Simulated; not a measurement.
# MoIr4: from a guess to a relaxed structure, part 2 of 3

The task: take a trial cell of MoIr4 to zero force and stress.

DFT PBE, scalar-relativistic, plane waves, PAW. The steps go on from the part before.

## 4. Relaxation on the finer mesh

Input file input.yaml:

```yaml
crystal:
  lattice:
    - [1.37421904, 0.79340573, 11.30609798]
    - [-1.37421904, 0.79340573, 11.30609798]
    - [0.0, -1.58681146, 11.30609798]
  atoms:
    - { symbol: Mo, position: [0.0, 0.0, 0.0] }
    - { symbol: Ir, position: [0.39970401, 0.39970401, 0.39970401] }
    - { symbol: Ir, position: [0.80068302, 0.80068302, 0.80068302] }
    - { symbol: Ir, position: [0.19931698, 0.19931698, 0.19931698] }
    - { symbol: Ir, position: [0.60029599, 0.60029599, 0.60029599] }
basis:
  ecutwfc: 420
kpoints:
  mp_grid: { grid: [18, 18, 18] }
hamiltonian:
  xc: pbe
scf:
  occupations: { method: gaussian, width: 0.1 }
output:
  forces: true
  stress: true
  eigenvalues: true
  write_density: true
  write_potential: true
  elf: true
  volumetric_format: npy
relax:
  adjacent_minimum: "off"
  f_tol: 0.01
  max_steps: 80
  cell: { stress_tol: 0.05 }
```

Launch:

```sh
$ dft run input.yaml --threads 4 --pin off --max-ram 8192MiB --backend cpu --events-out ev --progress --plain --runs-dir out
```

Log:

```text
Warning: RAYON_NUM_THREADS=4 ignored (pool sized by the plan → 4); use --threads N
basis.fft_grid_basis auto: the FFT boxes are laid along the combinations [[1, -1, 0], [0, 1, 0], [0, -1, 1]] of the cell's own vectors, 2.748, 11.417 and 2.748 Å long. The dense box has 20×80×20 points. Along the cell's own vectors, as sized, it would have 80×80×80, 16.00 times as many. Of the 12 symmetry operations that the crystal satisfies within crystal.symmetry.tolerance (time reversal apart; of a slab, those that keep its plane) the dense box along the cell's own vectors carries 12, and the one as laid loses 8 of those. basis.fft_grid_basis: typed keeps the cell's own vectors: state it where this run's energies or levels are differenced outside the engine with another run's, or held beside a run that keeps those vectors. Those combinations have planes normal to reciprocal vector 3, as the cell's own vectors have. Each planar average written beside output.write_density, output.write_potential has a row for each plane of the box: 20. The volumetric files lie along those combinations, not along the cell's own vectors: a cube or XSF file states them, and fields.json those of NumPy files.
Engine: dft, x86_64-unknown-linux-gnu
Pseudopotentials: kind: paw
Pseudopotential: Mo, paw, valence charge 14, recommended cutoff 420 eV (normal), Mo.paw
Pseudopotential: Ir, paw, valence charge 17, recommended cutoff 420 eV (normal), Ir.paw
Functional definition: PBE
  parameter kappa = 0.804
  parameter beta = 0.06672455060314922
  exchange = pbe_x(kappa = kappa, mu = beta*pi^2/3)
  correlation = pbe_c(beta = beta)
Crystal: 5 atoms, lattice volume = 73.963 Å³
Basis set: ecut = 420 eV, 1447 PW (Γ), FFT grids on a1−a2, a2, −a2+a3, exchange–correlation on 40×160×40 points (8 copies of the dense FFT grid, shifted against one another)
Bands: 50, of which v1, the nominal top of the filled ones, is band 41 counted from 1 (40 counted from 0)
Symmetry: 12 space group operations
Space group: R-3m (ITA 166), of the structure as read, at distance tolerance 4.2e-5 Å
k-points: 580 of 5832
Non-local potential: Mo, projectors of the file, l = 0: 3, l = 1: 2, l = 2: 2, l = 3: 1
Non-local potential: Ir, projectors of the file, l = 0: 3, l = 1: 2, l = 2: 2, l = 3: 1
PAW form: soft (Blöchl's): semilocal exchange-correlation on the pseudo side does not see the compensation charge
PAW one-centre angular grid: Mo, 590 points (default); XC on 64 Gauss nodes
PAW one-centre angular grid: Ir, 590 points (default); XC on 64 Gauss nodes
Initial density: superposition of atomic densities (neutral atoms: chi_scale 0, normalization atom), corrected by the library's trained network
Initial wavefunctions: pseudopotential atomic-orbital guess
Functional: x = pbe(κ = 0.804, μ = 0.2195149727645171), c = pbe(β = 0.06672455060314922)
SCF iter   1: F=—  HF=-52697.637311 eV  |F-HF|=—  |Δ(HF+E_count)|=         —  Δρ=8.83e-3  dr2=5.25e-1  ethr=1.77e-3  ⟨swp⟩=5.7  Hψ=93464  notcnv=0  defer=30
preconditioner: auto → Kerker (q_TF=auto, 2.776 Å⁻¹)  [metal: Δε(μ)=0.001 eV  Ē_g=6.259 eV  σ=0.100 eV  W_gap=0.00  n_scr=26 (ndim 8)  ℏωp=28.0 eV  f_vac=0.000  D(μ)=4.42/eV (n_scr^D=52)]
SCF iter   2: F=—  HF=-52697.632318 eV  |F-HF|=—  |Δ(HF+E_count)|=   4.99e-3  Δρ=4.91e-3  dr2=2.11e-1  ethr=6.40e-4  ⟨swp⟩=1.0  Hψ=33640  notcnv=0  defer=32
SCF iter   3: F=—  HF=-52697.626873 eV  |F-HF|=—  |Δ(HF+E_count)|=   5.44e-3  Δρ=7.31e-4  dr2=4.88e-3  ethr=2.57e-4  ⟨swp⟩=1.0  Hψ=27896  notcnv=0  defer=32
SCF iter   4: F=—  HF=-52697.626640 eV  |F-HF|=—  |Δ(HF+E_count)|=   2.33e-4  Δρ=2.24e-4  dr2=1.54e-4  ethr=5.96e-6  ⟨swp⟩=1.1  Hψ=27942  notcnv=0  defer=32
SCF iter   5: F=—  HF=-52697.626636 eV  |F-HF|=—  |Δ(HF+E_count)|=   3.47e-6  Δρ=4.46e-5  dr2=3.72e-6  ethr=1.88e-7  ⟨swp⟩=1.7  Hψ=30831  notcnv=0  defer=32
SCF iter   6: F=—  HF=-52697.626616 eV  |F-HF|=—  |Δ(HF+E_count)|=   2.00e-5  Δρ=1.02e-5  dr2=1.96e-7  ethr=4.53e-9  ⟨swp⟩=2.0  Hψ=34293  notcnv=0  defer=32
SCF iter   7: F=-52697.626616 eV  HF=-52697.626616 eV  |F-HF|=4.35e-9  |Δ(HF+E_count)|=   1.87e-8  Δρ=1.99e-6  dr2=6.07e-9  ethr=1.22e-10  ⟨swp⟩=10.8  Hψ=161816  notcnv=0
SCF 1 converged in 7 iterations: F = -52697.626616 eV  dr2 = 6.07e-9
relax step   1: F+E_penalty+E_count = -52697.62661627 eV  Δ(F+E_penalty+E_count) = +0.000e0 eV  max|allowed force component| = 9.236e-2 eV/Å  Δτ_max = 0.0000 Å  P = -1.871 GPa  Ω = 73.963 Å³  (7 SCF iters, dr2 threshold 1.00e-7 eV, accepted)
Crystal: 5 atoms, lattice volume = 72.627 Å³
Basis set: ecut = 420 eV, 1435 PW (Γ), FFT grids on a1−a2, a2, −a2+a3, exchange–correlation on 40×160×40 points (8 copies of the dense FFT grid, shifted against one another)
Initial density: handed on by an earlier stage of this run
Initial wavefunctions: those handed on with the density
iter 1 solved again at ethr=1.61e-4 eV; its pass at ethr=3.10e-3 eV (dr2=1.32e-1 eV) is discarded
SCF iter   1: F=—  HF=-52697.620999 eV  |F-HF|=—  |Δ(HF+E_count)|=         —  Δρ=4.19e-3  dr2=1.31e-1  ethr=1.61e-4  ⟨swp⟩=1.0  Hψ=115286  notcnv=0
preconditioner: auto → Kerker (q_TF=auto, 2.784 Å⁻¹)  [metal: Δε(μ)=0.001 eV  Ē_g=6.377 eV  σ=0.100 eV  W_gap=0.00  n_scr=26 (ndim 8)  ℏωp=28.2 eV  f_vac=0.000  D(μ)=4.33/eV (n_scr^D=52)]
SCF iter   2: F=—  HF=-52697.618510 eV  |F-HF|=—  |Δ(HF+E_count)|=   2.49e-3  Δρ=2.32e-3  dr2=5.03e-2  ethr=1.59e-4  ⟨swp⟩=1.0  Hψ=29000  notcnv=0
SCF iter   3: F=—  HF=-52697.616968 eV  |F-HF|=—  |Δ(HF+E_count)|=   1.54e-3  Δρ=3.40e-4  dr2=9.97e-4  ethr=6.13e-5  ⟨swp⟩=1.0  Hψ=29000  notcnv=0
SCF iter   4: F=—  HF=-52697.616911 eV  |F-HF|=—  |Δ(HF+E_count)|=   5.70e-5  Δρ=8.06e-5  dr2=2.62e-5  ethr=1.22e-6  ⟨swp⟩=1.1  Hψ=29116  notcnv=0
SCF iter   5: F=—  HF=-52697.616899 eV  |F-HF|=—  |Δ(HF+E_count)|=   1.21e-5  Δρ=1.97e-5  dr2=8.01e-7  ethr=3.20e-8  ⟨swp⟩=1.9  Hψ=31623  notcnv=0
SCF iter   6: F=-52697.616899 eV  HF=-52697.616899 eV  |F-HF|=4.62e-8  |Δ(HF+E_count)|=   1.79e-8  Δρ=4.84e-6  dr2=5.65e-8  ethr=6.10e-10  ⟨swp⟩=8.8  Hψ=168110  notcnv=0
SCF 2 converged in 6 iterations: F = -52697.616899 eV  dr2 = 5.65e-8
relax step   2: F+E_penalty+E_count = -52697.61689927 eV  Δ(F+E_penalty+E_count) = +9.717e-3 eV  max|allowed force component| = 1.397e-1 eV/Å  Δτ_max = 0.0145 Å  P = +4.277 GPa  Ω = 72.627 Å³  energy of the carried Pulay correction = +6.032e-4 eV  (6 SCF iters, dr2 threshold 5.00e-7 eV, rejected (line search))
Crystal: 5 atoms, lattice volume = 73.550 Å³
iter 1 solved again at ethr=7.62e-5 eV; its pass at ethr=3.10e-3 eV (dr2=6.25e-2 eV) is discarded
SCF iter   1: F=—  HF=-52697.631787 eV  |F-HF|=—  |Δ(HF+E_count)|=         —  Δρ=2.88e-3  dr2=6.31e-2  ethr=7.62e-5  ⟨swp⟩=1.0  Hψ=114954  notcnv=0
preconditioner: auto → Kerker (q_TF=auto, 2.778 Å⁻¹)  [metal: Δε(μ)=0.000 eV  Ē_g=6.290 eV  σ=0.100 eV  W_gap=0.00  n_scr=26 (ndim 8)  ℏωp=28.1 eV  f_vac=0.000  D(μ)=4.36/eV (n_scr^D=52)]
SCF iter   2: F=—  HF=-52697.630582 eV  |F-HF|=—  |Δ(HF+E_count)|=   1.20e-3  Δρ=1.59e-3  dr2=2.41e-2  ethr=7.62e-5  ⟨swp⟩=1.0  Hψ=29000  notcnv=0
SCF iter   3: F=—  HF=-52697.629852 eV  |F-HF|=—  |Δ(HF+E_count)|=   7.29e-4  Δρ=2.33e-4  dr2=4.22e-4  ethr=2.94e-5  ⟨swp⟩=1.0  Hψ=29000  notcnv=0
SCF iter   4: F=—  HF=-52697.629826 eV  |F-HF|=—  |Δ(HF+E_count)|=   2.62e-5  Δρ=5.30e-5  dr2=1.65e-5  ethr=5.15e-7  ⟨swp⟩=1.1  Hψ=29108  notcnv=0
SCF iter   5: F=—  HF=-52697.629808 eV  |F-HF|=—  |Δ(HF+E_count)|=   1.83e-5  Δρ=1.41e-5  dr2=3.95e-7  ethr=2.01e-8  ⟨swp⟩=1.6  Hψ=29983  notcnv=0
SCF iter   6: F=—  HF=-52697.629807 eV  |F-HF|=—  |Δ(HF+E_count)|=   7.57e-7  Δρ=3.13e-6  dr2=2.11e-8  ethr=4.82e-10  ⟨swp⟩=2.2  Hψ=37070  notcnv=0
SCF iter   7: F=—  HF=-52697.629807 eV  |F-HF|=—  |Δ(HF+E_count)|=   2.52e-9  Δρ=7.12e-7  dr2=9.77e-10  ethr=2.58e-11  ⟨swp⟩=2.4  Hψ=47007  notcnv=0
SCF iter   8: F=—  HF=-52697.629807 eV  |F-HF|=—  |Δ(HF+E_count)|=  9.46e-11  Δρ=1.60e-7  dr2=5.41e-11  ethr=1.00e-12  ⟨swp⟩=6.0  Hψ=123498  notcnv=0
SCF iter   9: F=-52697.629807 eV  HF=-52697.629807 eV  |F-HF|=7.28e-12  |Δ(HF+E_count)|=  7.28e-12  Δρ=2.94e-8  dr2=1.07e-12  ethr=1.00e-12  ⟨swp⟩=5.0  Hψ=107771  notcnv=0
SCF 3 converged in 9 iterations: F = -52697.629807 eV  dr2 = 1.07e-12
relax step   3: F+E_penalty+E_count = -52697.62980701 eV  Δ(F+E_penalty+E_count) = -3.191e-3 eV  max|allowed force component| = 1.256e-2 eV/Å  Δτ_max = 0.0053 Å  P = -0.034 GPa  Ω = 73.550 Å³  energy of the carried Pulay correction = +1.856e-4 eV  (9 SCF iters, accepted)
Crystal: 5 atoms, lattice volume = 73.540 Å³
iter 1 solved again at ethr=3.81e-8 eV; its pass at ethr=3.10e-3 eV (dr2=3.12e-5 eV) is discarded
SCF iter   1: F=—  HF=-52697.629843 eV  |F-HF|=—  |Δ(HF+E_count)|=         —  Δρ=7.82e-5  dr2=3.08e-5  ethr=3.81e-8  ⟨swp⟩=1.1  Hψ=85888  notcnv=0
preconditioner: auto → Kerker (q_TF=auto, 2.778 Å⁻¹)  [metal: Δε(μ)=0.003 eV  Ē_g=6.282 eV  σ=0.100 eV  W_gap=0.02  n_scr=26 (ndim 8)  ℏωp=28.1 eV  f_vac=0.000  D(μ)=4.39/eV (n_scr^D=52)]
SCF iter   2: F=—  HF=-52697.629826 eV  |F-HF|=—  |Δ(HF+E_count)|=   1.68e-5  Δρ=4.48e-5  dr2=1.23e-5  ethr=3.75e-8  ⟨swp⟩=1.0  Hψ=29000  notcnv=0
SCF iter   3: F=—  HF=-52697.629825 eV  |F-HF|=—  |Δ(HF+E_count)|=   8.10e-7  Δρ=6.32e-6  dr2=1.69e-7  ethr=1.50e-8  ⟨swp⟩=1.0  Hψ=29000  notcnv=0
SCF iter   4: F=—  HF=-52697.629824 eV  |F-HF|=—  |Δ(HF+E_count)|=   1.01e-6  Δρ=1.64e-6  dr2=8.58e-9  ethr=2.06e-10  ⟨swp⟩=2.4  Hψ=39329  notcnv=0
iter 5 did not close the SCF: its close was put off for the readings that it lacked (scf_convergence_deferred on its scf_iter line)
SCF iter   5: F=-52697.629824 eV  HF=-52697.629824 eV  |F-HF|=2.47e-10  |Δ(HF+E_count)|=  4.51e-10  Δρ=3.72e-7  dr2=3.09e-10  ethr=1.05e-11  ⟨swp⟩=1.2  Hψ=29169  notcnv=0
SCF iter   6: F=-52697.629824 eV  HF=-52697.629824 eV  |F-HF|=2.18e-11  |Δ(HF+E_count)|=  2.18e-11  Δρ=1.05e-7  dr2=2.63e-11  ethr=1.00e-12  ⟨swp⟩=4.8  Hψ=122165  notcnv=0
SCF 4 converged in 6 iterations: F = -52697.629824 eV  dr2 = 2.63e-11
relax step   4: F+E_penalty+E_count = -52697.62982409 eV  Δ(F+E_penalty+E_count) = -1.708e-5 eV  max|allowed force component| = 6.410e-3 eV/Å  Δτ_max = 0.0006 Å  P = +0.013 GPa  Ω = 73.540 Å³  energy of the carried Pulay correction = +1.897e-4 eV  (6 SCF iters, accepted)
Initial wavefunctions: pseudopotential atomic-orbital guess (no wavefunctions were taken with the density)
iter 1 solved again at ethr=8.94e-8 eV; its pass at ethr=3.10e-3 eV (dr2=7.33e-5 eV) is discarded
SCF iter   1: F=—  HF=-52697.629644 eV  |F-HF|=—  |Δ(HF+E_count)|=         —  Δρ=1.80e-5  dr2=3.93e-8  ethr=8.94e-8  ⟨swp⟩=3.0  Hψ=160770  notcnv=0
SCF iter   2: F=—  HF=-52697.629628 eV  |F-HF|=—  |Δ(HF+E_count)|=   1.59e-5  Δρ=9.43e-6  dr2=1.08e-8  ethr=4.80e-11  ⟨swp⟩=2.6  Hψ=53395  notcnv=0
SCF iter   3: F=—  HF=-52697.629628 eV  |F-HF|=—  |Δ(HF+E_count)|=  4.58e-10  Δρ=7.69e-7  dr2=1.12e-10  ethr=1.32e-11  ⟨swp⟩=3.0  Hψ=52952  notcnv=0
iter 4 did not close the SCF: its close was put off for the readings that it lacked (scf_convergence_deferred on its scf_iter line)
SCF iter   4: F=-52697.629628 eV  HF=-52697.629628 eV  |F-HF|=1.46e-11  |Δ(HF+E_count)|=  2.91e-11  Δρ=1.39e-7  dr2=7.88e-12  ethr=1.00e-12  ⟨swp⟩=1.0  Hψ=29000  notcnv=0
iter 5 did not close the SCF: its close was put off for the readings that it lacked (scf_convergence_deferred on its scf_iter line)
SCF iter   5: F=-52697.629628 eV  HF=-52697.629628 eV  |F-HF|=1.46e-11  |Δ(HF+E_count)|=  7.28e-12  Δρ=2.49e-8  dr2=3.81e-13  ethr=1.00e-12  ⟨swp⟩=1.0  Hψ=29000  notcnv=0
iter 6 did not close the SCF: its close was put off for the readings that it lacked (scf_convergence_deferred on its scf_iter line)
SCF iter   6: F=-52697.629628 eV  HF=-52697.629628 eV  |F-HF|=7.28e-12  |Δ(HF+E_count)|=  7.28e-12  Δρ=3.67e-9  dr2=1.99e-14  ethr=1.00e-12  ⟨swp⟩=1.0  Hψ=29000  notcnv=0
iter 7 did not close the SCF: its close was put off for the readings that it lacked (scf_convergence_deferred on its scf_iter line)
SCF iter   7: F=-52697.629628 eV  HF=-52697.629628 eV  |F-HF|=2.18e-11  |Δ(HF+E_count)|=    0.00e0  Δρ=1.04e-9  dr2=2.46e-15  ethr=1.00e-12  ⟨swp⟩=1.0  Hψ=29000  notcnv=0
SCF iter   8: F=-52697.629628 eV  HF=-52697.629628 eV  |F-HF|=7.28e-12  |Δ(HF+E_count)|=  7.28e-12  Δρ=2.95e-10  dr2=3.58e-16  ethr=1.00e-12  ⟨swp⟩=1.4  Hψ=60784  notcnv=0
SCF 5 converged in 8 iterations: F = -52697.629628 eV  dr2 = 3.58e-16
relax step   5: F+E_penalty+E_count = -52697.62962805 eV  Δ(F+E_penalty+E_count) = +1.960e-4 eV  max|allowed force component| = 6.400e-3 eV/Å  Δτ_max = 0.0000 Å  P = +0.017 GPa  Ω = 73.540 Å³  stress off target by 1.90e-2 GPa  SCF on the basis re-selected at this cell (its energy is not comparable with the rows above)  (8 SCF iters)
basis re-selected at this cell: Δ(F+E_penalty+E_count) = +1.960e-4 eV, ΔP = +0.004 GPa vs the last step (what re-selecting the basis moved, of the pressure what is left beyond the Pulay correction that the steps carried, after the strain that the cell walked since its last selection, with what the two solves' SCF thresholds leave and, on support functions, any second-order correction that the steps lacked; it is no measure of the basis error at this ecutwfc). This SCF's stress stands 1.90e-2 GPa from its target on what of the cell is left free (relax.cell.stress_tol is 5.00e-2 GPa) and its largest allowed force component is 6.40e-3 eV/Å (relax.f_tol is 1.00e-2 eV/Å): within both
SCF converged after 8 iterations
Free energy (F): -52697.629628 eV
Harris-Foulkes:  -52697.629628 eV  (|F-HF|=7.28e-12)
Internal energy: -52697.607659 eV  (E = F + TS)
E sigma→0 (E₀):  -52697.618644 eV
Entropy (-TS):   -0.021969 eV (-4.394 meV/atom)
Fermi energy:    24.068653 eV
--- Per-component energies (eV) ---
  E_band       = -441.103739
  E_kinetic    = 2930.780521
  E_local      = -5348.361269  (includes V_loc(G=0)·N_el)
  E_nonlocal   = 432.919024
  E_hartree    = 2021.827531
  E_xc         = -1255.117927
  E_vxc        = -1429.084541  (∫ρ·V_xc dr)
  E_paw        = -40094.518981  (= ΣΔE_a)
  E_vpaw       = -1071.012805  (= ΣTr[D̂ρ^β])
  E_aug_tail   = 0.000268  (compensation charges beyond the density's cutoff)
  E_ewald      = -11385.136826
  E_smearing   = -0.021969  (= −TS)
  E_closure    = -0.000000  (closes the sum)
  Σ components = -52697.629628   (vs F -52697.629628, Δ=0.00e0)
--- Forces (eV/Å), atoms counted from 1 ---
  atom   1  Mo     0.00000000     0.00000000    -0.00000000
  atom   2  Ir     0.00000000     0.00000000    -0.00393764
  atom   3  Ir     0.00000000    -0.00000000     0.00639955
  atom   4  Ir     0.00000000     0.00000000    -0.00639955
  atom   5  Ir     0.00000000    -0.00000000     0.00393764
  max |Σ_I F_I| component: 2.60e-18 eV/Å
--- Stress (GPa, compression-positive) ---
        0.018977       0.000000      -0.000000
        0.000000       0.018977      -0.000000
       -0.000000      -0.000000       0.014145
  P = ⅓ Tr σ = 0.0174 GPa (0.174 kbar)
--- Band table (eV; the first three rows and the last of 580) ---
  k-point 0: bands = ["-68.5987", "-68.5670", "-68.4405", "-68.4403", "-37.0209", "-25.7099", "-25.4396", "-25.2351", "-25.2100", "-25.2100", "-25.1556", "-25.1556", "-25.1327", "-25.0567", "-25.0567", "-25.0551", "-25.0551", "-11.1778", "-10.3513", "-10.3513", "13.7454", "15.1189", "15.7084", "16.4401", "18.0263", "19.9428", "20.2373", "20.5256", "20.5256", "20.6478", "20.6478", "20.7907", "20.7907", "20.9929", "20.9929", "21.3718", "22.4518", "22.4518", "22.6614", "22.7647", "23.0785", "23.0785", "23.0854", "23.0854", "24.2856", "24.2856", "24.5801", "24.5801", "26.6376", "26.6376"]
  k-point 1: bands = ["-68.5973", "-68.5660", "-68.4394", "-68.4392", "-37.0146", "-25.7049", "-25.4391", "-25.2407", "-25.2238", "-25.2148", "-25.1658", "-25.1591", "-25.1359", "-25.0719", "-25.0707", "-25.0606", "-25.0589", "-11.1717", "-10.3932", "-10.3607", "13.8645", "15.2288", "15.8270", "16.5544", "18.1247", "19.8539", "20.1706", "20.4336", "20.6038", "20.6180", "20.7144", "20.7358", "20.8856", "20.9279", "21.0839", "21.4181", "22.2300", "22.2869", "22.4959", "22.6164", "22.7992", "22.9420", "23.3216", "23.3296", "24.3142", "24.3184", "24.5646", "25.0234", "26.6451", "26.8299"]
  k-point 2: bands = ["-68.5933", "-68.5633", "-68.4361", "-68.4360", "-36.9962", "-25.6903", "-25.4401", "-25.2731", "-25.2544", "-25.2286", "-25.1861", "-25.1695", "-25.1510", "-25.1194", "-25.1045", "-25.0718", "-25.0698", "-11.1540", "-10.5130", "-10.3878", "14.2118", "15.5418", "16.1641", "16.8799", "18.3864", "19.6157", "19.9914", "20.1762", "20.4233", "20.5942", "20.8857", "20.8998", "20.9103", "21.1658", "21.2599", "21.3480", "21.7413", "21.8340", "22.3320", "22.4700", "22.6435", "22.9534", "23.4127", "23.5167", "24.3138", "24.4379", "24.6334", "25.9092", "26.6584", "27.3131"]
  k-point 579: bands = ["-68.5987", "-68.5670", "-68.4405", "-68.4403", "-37.0209", "-25.7108", "-25.4351", "-25.2429", "-25.2100", "-25.2100", "-25.1556", "-25.1556", "-25.1286", "-25.0567", "-25.0567", "-25.0551", "-25.0551", "-11.1779", "-10.3513", "-10.3513", "13.8816", "14.6603", "16.1636", "16.3422", "18.0762", "20.2484", "20.3816", "20.5063", "20.5063", "20.6841", "20.6841", "20.6947", "20.8785", "20.8785", "20.8855", "20.8855", "21.8200", "22.3482", "22.3482", "22.9498", "22.9498", "23.6603", "23.6603", "23.8777", "23.8777", "23.9181", "24.6064", "24.6064", "26.6833", "26.6833"]
--- Relaxed structure (4 steps of the walk, 3 accepted, 1 SCFs on fresh bases) ---
  F+E_penalty+E_count = -52697.62962805 eV   max|allowed force component| = 6.400e-3 eV/Å   (the final SCF, on the basis selected at the relaxed cell)
  cell:  # Å, volume = 73.5404 Å³
    - [1.3715317391853512, 0.7918542188207762, 11.285571746495746]
    - [-1.3715317391853512, 0.7918542188207762, 11.285571746495746]
    - [8.70624466012781e-34, -1.5837084376415556, 11.285571746495746]
  atoms:
    - { symbol: Mo, position: [3.835813821544491e-21, 3.835813821544469e-21, 3.8358138215444995e-21] }
    - { symbol: Ir, position: [0.39953100936074776, 0.39953100936074776, 0.3995310093607478] }
    - { symbol: Ir, position: [0.800661530523943, 0.800661530523943, 0.8006615305239431] }
    - { symbol: Ir, position: [0.19933846947605716, 0.19933846947605716, 0.1993384694760572] }
    - { symbol: Ir, position: [0.6004689906392522, 0.6004689906392522, 0.6004689906392523] }
```

Run time: 3.6 min. Hardware: 4 threads of Intel Xeon Platinum 8259CL at 2.50GHz (Skylake/Cascade Lake), shared host; peak memory 1.6 GiB.

Step by step:

| step | energy from step 1 (eV/cell) | largest force component (eV/Å) | pressure (GPa) | volume (Å³) |
| --- | --- | --- | --- | --- |
| 1 | 0.0000 | 0.0924 | -1.87 | 73.96 |
| 2 | 0.0097 | 0.1397 | 4.28 | 72.63 |
| 3 | -0.0032 | 0.0126 | -0.03 | 73.55 |
| 4 | -0.0032 | 0.0064 | 0.01 | 73.54 |
| 5 | -0.0030 | 0.0064 | 0.02 | 73.54 |

Step 1 is the start. Step 5 repeats the geometry before it on a plane-wave basis chosen anew for that cell, so its energy need not be comparable with the rows above. Step 2 was tried and not accepted.

Lengths and angles in the start's conventional setting:

|  | before | after | change |
| --- | --- | --- | --- |
| a (Å) | 2.748 | 2.743 | -0.2 % |
| b (Å) | 2.748 | 2.743 | -0.2 % |
| c (Å) | 33.918 | 33.857 | -0.2 % |
| volume (Å³/atom) | 14.79 | 14.71 | -0.6 % |
| shortest distance (Å) | 2.725 | 2.721 | -0.1 % |
| space group (0.01 Å) | R-3m | R-3m | same |

The run keeps the 12 symmetry operations of the start, so it could not have lowered the symmetry.

Axes a, b and c in the maps are those of this run's conventional cell (a, b, c = 2.743, 2.743, 33.857 Å).

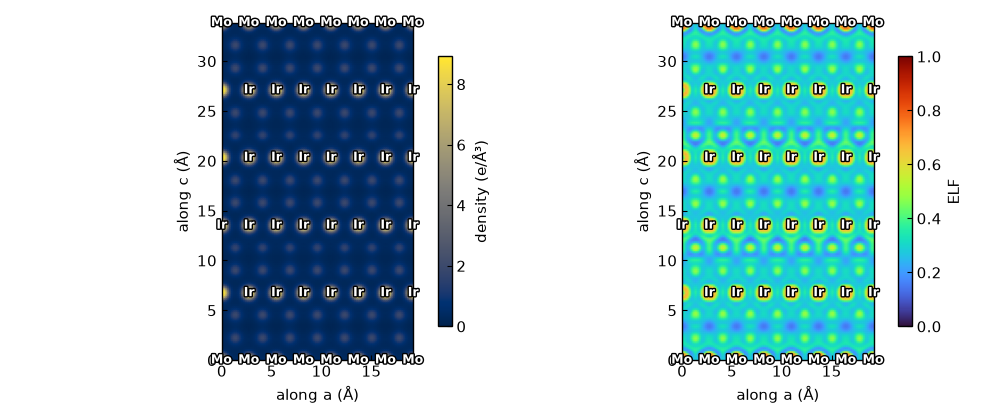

Density (left) and ELF (right) in a lattice plane of the grid's cell (edges 2.74 and 33.86 Å, at 0.000 of the third edge), which holds Mo and Ir. Only atoms in the plane are labelled. Both are smooth fields of the valence electrons: close to the nuclei they are not physical.

[end of part 2 of 3]
